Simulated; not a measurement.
# InSe: electron bands, by element

A single layer of InSe with a hexagonal cell, 5.4 Å from its lowest to its highest nuclei; a = 4.000 Å in the plane. An LDA calculation with spin–orbit coupling by the program (a plane-wave cutoff of 420 eV and 12 × 12 × 1 k-points). The size of the dots shows how much of each state lies on each element, as shares of the weight projected on atoms.

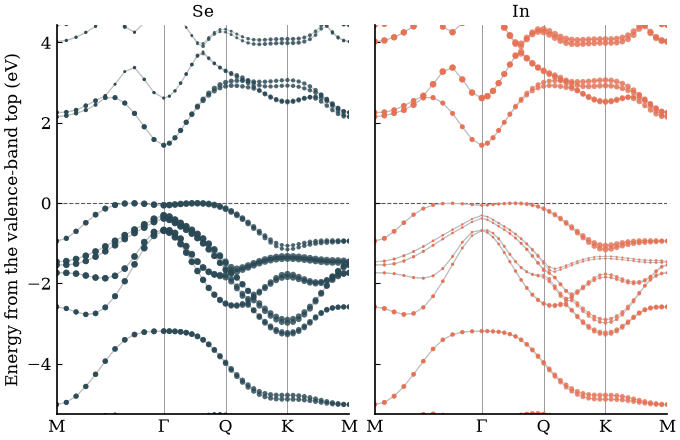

At the valence-band top, between Q and Γ (about 45 % of the way from Q), 77 % of the weight lies on Se and 23 % on In. At the conduction-band bottom, at Γ, 51 % of the weight lies on In and 49 % on Se. On the lines shown, the highest filled state is between Q and Γ (about 45 % of the way from Q), the lowest empty one at Γ. That makes an indirect gap of 1.44 eV. Vertical transitions start at 1.50 eV, at Γ. Another maximum, between Γ and M (about 27 % of the way from Γ), lies only 7 meV lower. Gaps from LDA tend to fall short of measured ones, often by a third or more.

Measured cost: 2.6 min on 4 threads of AMD EPYC (Zen 3), shared host (SCF and bands, LDA, spin-orbit, InSe, 4 atoms, k-mesh 12×12×1, cutoff 420 eV).
